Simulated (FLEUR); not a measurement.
# SrCo2P2: which magnetic order is lowest

Aim: find out whether SrCo2P2 carries moments, and which collinear order costs least.

Program: FLEUR MaX-R8.1. Level of theory: PBE; all-electron FLAPW, Dirac cores, scalar-relativistic bands. Results are calculated unless marked as measured.

## 1. Starting point

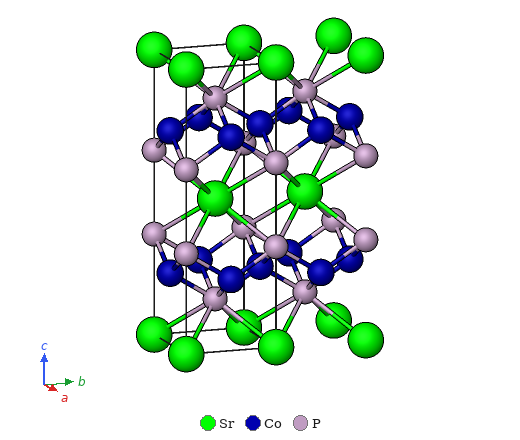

The cell as given, slightly off an axis (strontium green, cobalt blue, phosphorus pink). 1×2×1 cells are drawn. This picture shows the conventional cell, with its axes. Some periodic images of atoms are drawn too.

Coordinates:

```cif
data_structure
_symmetry_space_group_name_H-M 'P 1'
_symmetry_Int_Tables_number 1
_cell_length_a 6.3949
_cell_length_b 6.3949
_cell_length_c 6.3949
_cell_angle_alpha 145.488
_cell_angle_beta 145.488
_cell_angle_gamma 49.608
_cell_volume 83.56
loop_
_atom_site_label
_atom_site_type_symbol
_atom_site_fract_x
_atom_site_fract_y
_atom_site_fract_z
_atom_site_occupancy
Sr1 Sr 0.00000 0.00000 0.00000 1
Co2 Co 0.75000 0.25000 0.50000 1
Co3 Co 0.25000 0.75000 0.50000 1
P4 P 0.35250 0.35250 0.00000 1
P5 P 0.64750 0.64750 0.00000 1
```

## 2. Start 1: ferro ++

The parallel start is the test of whether parallel moments hold.

inpgen writes inp.xml from crystal.txt; cutoffs, mixing, functional, smearing and local orbitals are then set in the file. The k list default-1 (kpts.xml, not shown) is a Γ-centred 10×10×10 mesh; where the ranks do not divide the number of points, some are split in two of half the weight.

inp.xml

```
<?xml version="1.0" encoding="UTF-8" standalone="no"?>
<fleurInput fleurInputVersion="0.39">
   <comment>
      SrCo2P2
   </comment>
   <calculationSetup>
      <cutoffs Kmax="4.4" Gmax="13.2" GmaxXC="13.2" numbands="0"/>
      <scfLoop itmax="90" minDistance="0.00002" maxIterBroyd="15" imix="Anderson" alpha="0.05" precondParam="0.0" spinf="2.0" sdNocoIR="T"/>
      <coreElectrons ctail="T" frcor="F" kcrel="0" coretail_lmax="0"/>
      <xcFunctional name="pbe" relativisticCorrections="F"/>
      <magnetism jspins="2"/>
      <soc l_soc="F" theta="0.0" phi="0.0" spav="F"/>
      <expertModes spex="0" secvar="F"/>
      <geometryOptimization l_f="F" forcealpha="1.0" forcemix="BFGS" epsdisp="0.00001" epsforce="0.00001"/>
      <ldaU l_linMix="F" mixParam="0.05" spinf="1.0"/>
   </calculationSetup>
   <cell>
      <bzIntegration valenceElectrons="54.0" mode="hist" fermiSmearingEnergy="0.00110248">
         <kPointListSelection listName="default-1"/>
         <xi:include xmlns:xi="http://www.w3.org/2001/XInclude" href="kpts.xml"> </xi:include>
      </bzIntegration>
      <xi:include xmlns:xi="http://www.w3.org/2001/XInclude" href="sym.xml"> </xi:include>
      <bulkLattice scale="1.0">
         <bravaisMatrix>
            <row-1>   -3.5848104583661997     3.5848104583661997    10.9698601533029994</row-1>
            <row-2>    3.5848104583661997    -3.5848104583661997    10.9698601533029994</row-2>
            <row-3>    3.5848104583661997     3.5848104583661997   -10.9698601533029994</row-3>
         </bravaisMatrix>
      </bulkLattice>
   </cell>
   <atomSpecies>
      <species name="Strontium (Sr)" element="Sr" atomicNumber="38">
         <mtSphere radius="2.8" gridPoints="925" logIncrement="0.014"/>
         <atomicCutoffs lmax="10" lnonsphr="8"/>
         <electronConfig flipSpins="F">
            <coreConfig>(1s1/2) (2s1/2) (2p1/2) (2p3/2) (3s1/2) (3p1/2) (3p3/2) (3d3/2) (3d5/2)</coreConfig>
            <valenceConfig>(4s1/2) (4p1/2) (4p3/2) (5s1/2)</valenceConfig>
         </electronConfig>
         <energyParameters s="5" p="5" d="4" f="4"/>
         <lo type="SCLO" l="0" n="4" eDeriv="0"/>
         <lo type="SCLO" l="1" n="4" eDeriv="0"/>
      </species>
      <species name="Cobalt (Co2.000" element="Co" atomicNumber="27">
         <mtSphere radius="2.5" gridPoints="827" logIncrement="0.015"/>
         <atomicCutoffs lmax="10" lnonsphr="8"/>
         <electronConfig flipSpins="F">
            <coreConfig>(1s1/2) (2s1/2) (2p1/2) (2p3/2)</coreConfig>
            <valenceConfig>(3s1/2) (3p1/2) (3p3/2) (4s1/2) (3d3/2) (3d5/2)</valenceConfig>
            <stateOccupation state="(3d3/2)" spinUp="1.5" spinDown="1.3"/>
            <stateOccupation state="(3d5/2)" spinUp="3.0" spinDown="1.2"/>
         </electronConfig>
         <energyParameters s="4" p="4" d="3" f="4"/>
         <lo type="SCLO" l="0" n="3" eDeriv="0"/>
         <lo type="SCLO" l="1" n="3" eDeriv="0"/>
      </species>
      <species name="Phosphorous (P)" element="P" atomicNumber="15">
         <mtSphere radius="1.63" gridPoints="539" logIncrement="0.021"/>
         <atomicCutoffs lmax="6" lnonsphr="4"/>
         <electronConfig flipSpins="F">
            <coreConfig>(1s1/2) (2s1/2) (2p1/2) (2p3/2)</coreConfig>
            <valenceConfig>(3s1/2) (3p1/2) (3p3/2)</valenceConfig>
            <stateOccupation state="(3p1/2)" spinUp="0.500000" spinDown="0.500000"/>
            <stateOccupation state="(3p3/2)" spinUp="1.000000" spinDown="1.000000"/>
         </electronConfig>
         <energyParameters s="3" p="3" d="3" f="4"/>
      </species>
   </atomSpecies>
   <atomGroups>
      <atomGroup species="Strontium (Sr)">
         <relPos label="                   1">.0000000000 .0000000000 .0000000000</relPos>
         <force calculate="T" relaxXYZ="TTT"/>
      </atomGroup>
      <atomGroup species="Cobalt (Co2.000">
         <relPos label="                   2">-1.000/4.000 1.000/4.000 1.000/2.000</relPos>
         <relPos label="                   3">1.000/4.000 -1.000/4.000 1.000/2.000</relPos>
         <force calculate="T" relaxXYZ="TTT"/>
      </atomGroup>
      <atomGroup species="Phosphorous (P)">
         <relPos label="                   4">.3525000000 .3525000000 .0000000000</relPos>
         <relPos label="                   5">-.3525000000 -.3525000000 .0000000000</relPos>
         <force calculate="T" relaxXYZ="TTT"/>
      </atomGroup>
   </atomGroups>
   <output dos="F" band="F" slice="F">
      <bandDOS minEnergy="-.5*Htr" maxEnergy="0.5*Htr" sigma="0.015" storeEVData="T"/>
      <plotting iplot="0" polar="F">
         <plot TwoD="T" vec1="  1.0  0.0  0.0" vec2="  0.0  1.0  0.0" vec3="  0.0  0.0  1.0" zero="  0.0  0.0  0.0" file="plot"/>
      </plotting>
      <moessbauerParams electricFieldGradient="F" isomerShift="F" coreHyperfine="F" valenceHyperfine="F"/>
   </output>
</fleurInput>
```

crystal.txt

```
SrCo2P2
&input film=F cartesian=F /
-1.89700000000  1.89700000000  5.80500000000
1.89700000000  -1.89700000000  5.80500000000
1.89700000000  1.89700000000  -5.80500000000
1.8897261246
1.0 1.0 1.0

5
38 0.00000000000  0.00000000000  0.00000000000
27 0.75000000000  0.25000000000  0.50000000000 : 2.000
27 0.25000000000  0.75000000000  0.50000000000 : 2.000
15 0.35250000000  0.35250000000  0.00000000000
15 0.64750000000  0.64750000000  0.00000000000

&kpt div1=10 div2=10 div3=10 gamma=T /
```

The run is started by

```console
$ OMP_NUM_THREADS=1 inpgen -f crystal.txt > inpgen.log  # inp.xml is then edited as shown
$ OMP_NUM_THREADS=1 mpirun -n 4 fleur_MPI > fleur.log
```

Log:

```text
Welcome to FLEUR        (www.flapw.de)
      MaX-Release 8.1          (www.max-centre.eu)

 ========== k-point set info ==========
 Selected k-point list: default-1
 k-point list type: mesh
 0 x 0 x 0
 Number of k points: 104

 ------------Calculation Setup---------------------------
 Number of MPI-tasks      :            4
 Number of PE/node        :            4
 Number of OMP-threads    :            1
 k-points in parallel     :            4
 pe's per k-point         :            1
 No of k-point loops      :           26
 Eigenvalue solver        :       lapack
 Number of basis functions:          853
 Approximate size of matrices (H+S) per k-point:         0.011 GB
 --------------------------------------------------------
 Iteration:     1   Distance:      21.04243881 me/bohr^3
 Iteration:     2   Distance:      18.84104742 me/bohr^3
 Iteration:     3   Distance:      15.04934342 me/bohr^3
 Iteration:     4   Distance:      12.07384009 me/bohr^3
 Iteration:     5   Distance:       7.38536519 me/bohr^3
 Iteration:     6   Distance:      12.90037620 me/bohr^3
 Iteration:     7   Distance:      13.55434097 me/bohr^3
 Iteration:     8   Distance:      10.02539050 me/bohr^3
 Iteration:     9   Distance:      10.07647248 me/bohr^3
 Iteration:    10   Distance:      24.43146134 me/bohr^3
[... 17 iterations left out ...]
 Iteration:    28   Distance:       0.00110050 me/bohr^3
 Iteration:    29   Distance:       0.00103635 me/bohr^3
 Iteration:    30   Distance:       0.00106299 me/bohr^3
 Iteration:    31   Distance:       0.00106492 me/bohr^3
 Iteration:    32   Distance:       0.00068856 me/bohr^3
 Iteration:    33   Distance:       0.00020012 me/bohr^3
 Iteration:    34   Distance:       0.00008524 me/bohr^3
 Iteration:    35   Distance:       0.00004121 me/bohr^3
 Iteration:    36   Distance:       0.00005418 me/bohr^3
 Iteration:    37   Distance:       0.00001754 me/bohr^3

 ********************************************************************
 Run finished successfully
 Stop message:
   all done
 ********************************************************************

--- out.xml (last complete iteration) ---
<iteration numberForCurrentRun="   37" overallNumber="   37">
         [... left out ...]
         <bandgap value="0.0000945850" units="eV"/>
         <sumValenceSingleParticleEnergies value="-32.1881827903" units="Htr"/>
         <FermiEnergy value="0.3372227372" units="Htr"/>
         <valenceDensity>
            <mtCharges spin="1">
               <mtCharge atomType="1" total="4.1511489" s="1.0341270" p="2.9355688" d="0.1671319" f="0.0122305"/>
               <mtCharge atomType="2" total="8.6264601" s="1.2632639" p="3.3331312" d="3.9928884" f="0.0275276"/>
               <mtCharge atomType="3" total="0.8230213" s="0.3476924" p="0.4493219" d="0.0244607" f="0.0013591"/>
            </mtCharges>
            <mtCharges spin="2">
               <mtCharge atomType="1" total="4.1467847" s="1.0334772" p="2.9350953" d="0.1638343" f="0.0122719"/>
               <mtCharge atomType="2" total="8.2785969" s="1.2577543" p="3.3375334" d="3.6462242" f="0.0275006"/>
               <mtCharge atomType="3" total="0.8235197" s="0.3474595" p="0.4488213" d="0.0256780" f="0.0013870"/>
            </mtCharges>
            <spinDependentCharge spin="1" total="27.3422883" interstitial="4.2921766" mtSpheres="23.0501117"/>
            <spinDependentCharge spin="2" total="26.6577117" interstitial="4.3066938" mtSpheres="22.3510179"/>
            <totalCharge value="54.0000000000"/>
         </valenceDensity>
         [... left out ...]
         <allElectronCharges>
            <spinDependentCharge spin="1" total="61.3422883" interstitial="4.3002357" mtSpheres="57.0420526"/>
            <spinDependentCharge spin="2" total="60.6577116" interstitial="4.3147531" mtSpheres="56.3429585"/>
            <totalCharge value="121.9999999723"/>
         </allElectronCharges>
         <magneticMomentsInMTSpheres units="muBohr">
            <globalMagMoment atomType="1" vec="0.00000   0.00000   0.00436"/>
            <localMagMoment atomType="1" vec="0.00000   0.00000   0.00436"/>
            <globalMagMoment atomType="2" vec="0.00000   0.00000   0.34786"/>
            <localMagMoment atomType="2" vec="0.00000   0.00000   0.34786"/>
            <globalMagMoment atomType="3" vec="0.00000   0.00000  -0.00050"/>
            <localMagMoment atomType="3" vec="0.00000   0.00000  -0.00050"/>
         </magneticMomentsInMTSpheres>
         <moessbauerParams unitsHFF="kG" unitsIS="e/bohr^3" unitsEFG="Htr/bohr^2">
         </moessbauerParams>
         <totalEnergy value="    -6651.1605874998" units="Htr">
            <sumOfEigenvalues value="    -3848.5649865263">
               <coreElectrons value="-3816.3768037361"/>
               <valenceElectrons value="-32.1881827903"/>
            </sumOfEigenvalues>
            <densityCoulombPotentialIntegral value="-10286.4747492653"/>
            <densityEffectivePotentialIntegral value="-10638.7510839958"/>
            <chargeDenXCDenIntegral value="-271.1931822462"/>
            <FockExchangeEnergyValence value="0.0000000000"/>
            <FockExchangeEnergyCore value="0.0000000000"/>
            <atomTypeDependentContributions atomType="1">
               <electronNucleiInteractionDifferentMTs value="3829.8700454000"/>
               <MadelungTerm value="-17.0176699171"/>
            </atomTypeDependentContributions>
            <atomTypeDependentContributions atomType="2">
               <electronNucleiInteractionDifferentMTs value="3347.3063796957"/>
               <MadelungTerm value="-9.1669183452"/>
            </atomTypeDependentContributions>
            <atomTypeDependentContributions atomType="3">
               <electronNucleiInteractionDifferentMTs value="794.9903640781"/>
               <MadelungTerm value="-28.5647506543"/>
            </atomTypeDependentContributions>
            <tkbTimesEntropy value="0.0003433608"/>
            <freeEnergy value="-6651.1609308606"/>
            <extrapolationTo0K value="-6651.1607591802"/>
         </totalEnergy>
         <densityConvergence units="me/bohr^3">
            <chargeDensity spin="1" distance="0.0000104018"/>
            <chargeDensity spin="2" distance="0.0000102396"/>
            <overallChargeDensity distance="0.0000108782"/>
            <spinDensity distance="0.0000175430"/>
         </densityConvergence>
      </iteration>
```

Elapsed: 5.2 min, on 4 MPI ranks of AMD EPYC 9R45, shared host; peak memory 0.5 GiB; 21 min of CPU time.

Spin moment in the muffin-tin sphere by atom:

```tsv
atom	spin moment in the muffin-tin sphere (μB)
Sr1	0.004
Co2	0.348
Co3	0.348
P4	-0.001
P5	-0.001
```

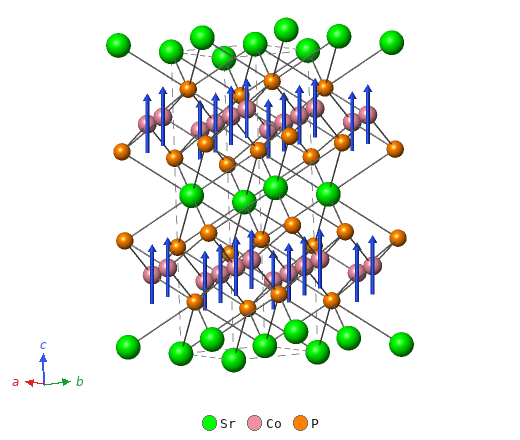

Spin moment in the muffin-tin sphere as arrows, the longest 0.348 μB. Up and down stand for the sign. Arrows give size and sign along the axis of quantisation, drawn up and down the page. 2×2×1 conventional cells are drawn. Some periodic images of atoms are drawn too.

Read from the output:

```yaml
free_energy: -180987.3091 eV
program_s_band_gap_on_this_mesh_in_a_metal_only_a_level_spacing: 9.46e-5 eV
magnetization: 0.6846 μB
final_state: ferromagnetic
```

After 37 cycles the largest moment stands at 0.348 μB.

## 3. Start 2: antiferro +-

Reversing part of the moments tests the sign of the couplings between them.

inp.xml, as its differences from that of step 2:

```diff
@@ -55,2 +55,15 @@
       </species>
+      <species name="Cobalt (Co-2.000" element="Co" atomicNumber="27">
+         <mtSphere radius="2.5" gridPoints="827" logIncrement="0.015"/>
+         <atomicCutoffs lmax="10" lnonsphr="8"/>
+         <electronConfig flipSpins="F">
+            <coreConfig>(1s1/2) (2s1/2) (2p1/2) (2p3/2)</coreConfig>
+            <valenceConfig>(3s1/2) (3p1/2) (3p3/2) (4s1/2) (3d3/2) (3d5/2)</valenceConfig>
+            <stateOccupation state="(3d3/2)" spinUp="1.3" spinDown="1.5"/>
+            <stateOccupation state="(3d5/2)" spinUp="1.2" spinDown="3.0"/>
+         </electronConfig>
+         <energyParameters s="4" p="4" d="3" f="4"/>
+         <lo type="SCLO" l="0" n="3" eDeriv="0"/>
+         <lo type="SCLO" l="1" n="3" eDeriv="0"/>
+      </species>
       <species name="Phosphorous (P)" element="P" atomicNumber="15">
@@ -74,2 +87,5 @@
          <relPos label="                   2">-1.000/4.000 1.000/4.000 1.000/2.000</relPos>
+         <force calculate="T" relaxXYZ="TTT"/>
+      </atomGroup>
+      <atomGroup species="Cobalt (Co-2.000">
          <relPos label="                   3">1.000/4.000 -1.000/4.000 1.000/2.000</relPos>
```

crystal.txt, as its differences from that of step 2:

```diff
@@ -11,3 +11,3 @@
 27 0.75000000000  0.25000000000  0.50000000000 : 2.000
-27 0.25000000000  0.75000000000  0.50000000000 : 2.000
+27 0.25000000000  0.75000000000  0.50000000000 : -2.000
 15 0.35250000000  0.35250000000  0.00000000000
```

Log:

```text
[banner, memory and clock lines left out]
Welcome to FLEUR        (www.flapw.de)
      MaX-Release 8.1          (www.max-centre.eu)

 ========== k-point set info ==========
 Selected k-point list: default-1
 k-point list type: mesh
 0 x 0 x 0
 Number of k points: 104

 ------------Calculation Setup---------------------------
 Number of PE/node        :            4
 Number of OMP-threads    :            1
 k-points in parallel     :            4
 pe's per k-point         :            1
 No of k-point loops      :           26
 Eigenvalue solver        :       lapack
 Number of basis functions:          853
 Approximate size of matrices (H+S) per k-point:         0.022 GB
 Iteration:     1   Distance:      22.28178558 me/bohr^3
 Iteration:     2   Distance:      18.30170403 me/bohr^3
 Iteration:     3   Distance:      14.21211219 me/bohr^3
 Iteration:     4   Distance:      13.06701297 me/bohr^3
 Iteration:     5   Distance:       6.80914093 me/bohr^3
 Iteration:     6   Distance:       7.23850956 me/bohr^3
 Iteration:     7   Distance:       5.19786638 me/bohr^3
 Iteration:     8   Distance:       6.04943706 me/bohr^3
 Iteration:     9   Distance:       2.33832406 me/bohr^3
 Iteration:    10   Distance:       3.18782388 me/bohr^3
[... 19 iterations left out ...]
 Iteration:    30   Distance:       0.00291559 me/bohr^3
 Iteration:    31   Distance:       0.00216121 me/bohr^3
 Iteration:    32   Distance:       0.00067219 me/bohr^3
 Iteration:    33   Distance:       0.00063510 me/bohr^3
 Iteration:    34   Distance:       0.00049670 me/bohr^3
 Iteration:    35   Distance:       0.00030301 me/bohr^3
 Iteration:    36   Distance:       0.00017858 me/bohr^3
 Iteration:    37   Distance:       0.00014613 me/bohr^3
 Iteration:    38   Distance:       0.00003043 me/bohr^3
 Iteration:    39   Distance:       0.00001188 me/bohr^3

 ********************************************************************
 Run finished successfully
 Stop message:
   all done
 ********************************************************************

--- out.xml (last complete iteration) ---
<iteration numberForCurrentRun="   39" overallNumber="   39">
         [... left out ...]
         <bandgap value="0.0002311207" units="eV"/>
         <sumValenceSingleParticleEnergies value="-32.2250742491" units="Htr"/>
         <FermiEnergy value="0.3392164206" units="Htr"/>
         <valenceDensity>
            <mtCharges spin="1">
               <mtCharge atomType="1" total="4.1494617" s="1.0341078" p="2.9349128" d="0.1660356" f="0.0123156"/>
               <mtCharge atomType="2" total="8.4525127" s="1.2600261" p="3.3362400" d="3.8191398" f="0.0275022"/>
               <mtCharge atomType="3" total="8.4525133" s="1.2600262" p="3.3362401" d="3.8191403" f="0.0275022"/>
               <mtCharge atomType="4" total="0.8228900" s="0.3478893" p="0.4481915" d="0.0252574" f="0.0013713"/>
            </mtCharges>
            <mtCharges spin="2">
               <mtCharge atomType="1" total="4.1494617" s="1.0341078" p="2.9349128" d="0.1660356" f="0.0123156"/>
               <mtCharge atomType="2" total="8.4525133" s="1.2600262" p="3.3362401" d="3.8191403" f="0.0275022"/>
               <mtCharge atomType="3" total="8.4525127" s="1.2600261" p="3.3362400" d="3.8191398" f="0.0275022"/>
               <mtCharge atomType="4" total="0.8228900" s="0.3478893" p="0.4481915" d="0.0252574" f="0.0013713"/>
            </mtCharges>
            <spinDependentCharge spin="1" total="27.0000000" interstitial="4.2997323" mtSpheres="22.7002677"/>
            <spinDependentCharge spin="2" total="27.0000000" interstitial="4.2997323" mtSpheres="22.7002678"/>
            <totalCharge value="54.0000000001"/>
         </valenceDensity>
         [... left out ...]
         <magneticMomentsInMTSpheres units="muBohr">
            <globalMagMoment atomType="1" vec="0.00000   0.00000   0.00000"/>
            <localMagMoment atomType="1" vec="0.00000   0.00000   0.00000"/>
            <globalMagMoment atomType="2" vec="0.00000   0.00000   0.00000"/>
            <localMagMoment atomType="2" vec="0.00000   0.00000   0.00000"/>
            <globalMagMoment atomType="3" vec="0.00000   0.00000   0.00000"/>
            <localMagMoment atomType="3" vec="0.00000   0.00000   0.00000"/>
            <globalMagMoment atomType="4" vec="0.00000   0.00000   0.00000"/>
            <localMagMoment atomType="4" vec="0.00000   0.00000   0.00000"/>
         </magneticMomentsInMTSpheres>
         [... left out ...]
         <totalEnergy value="    -6651.1593796874" units="Htr">
            <sumOfEigenvalues value="    -3848.6299467916">
               <coreElectrons value="-3816.4048725425"/>
               <valenceElectrons value="-32.2250742491"/>
            </sumOfEigenvalues>
            <densityCoulombPotentialIntegral value="-10286.5294291423"/>
            <densityEffectivePotentialIntegral value="-10638.7967052043"/>
            <chargeDenXCDenIntegral value="-271.1861923803"/>
            <FockExchangeEnergyValence value="0.0000000000"/>
            <FockExchangeEnergyCore value="0.0000000000"/>
         [... left out ...]
            <tkbTimesEntropy value="0.0006190751"/>
            <freeEnergy value="-6651.1599987624"/>
            <extrapolationTo0K value="-6651.1596892249"/>
         </totalEnergy>
         <densityConvergence units="me/bohr^3">
            <chargeDensity spin="1" distance="0.0000074892"/>
            <chargeDensity spin="2" distance="0.0000075800"/>
            <overallChargeDensity distance="0.0000092676"/>
            <spinDensity distance="0.0000118828"/>
         </densityConvergence>
      </iteration>
```

Run time: 11 min. Hardware: 4 MPI ranks; peak memory 0.61 GiB.

The spin moment in the muffin-tin sphere vanishes on all atoms.

Read from the output:

```
free energy                                                       : -180987.2837 eV
program's band gap on this mesh (in a metal only a level spacing) : 2.31e-4 eV
final state                                                       : non-magnetic
```

It lies 12.7 meV a seeded atom over the first start.

(Continued in part 2 of 2.)

[Logs and program files are shortened in this print: banners, set-up blocks, solver, clock and traceback lines can be left out without a mark of their own.]

[Logs are printed without paths, hosts, clocks, repeated set-up lines and the standing remarks that a program may print on its own settings, such as how far it seeks lower states.]

[Hosts, paths, dates, database ids (printed as entryN), source tags and the programs' standing remarks are cut or masked in the printed files.]

[Where a cell is said to come from a database of computed structures, the database is the Materials Project.]
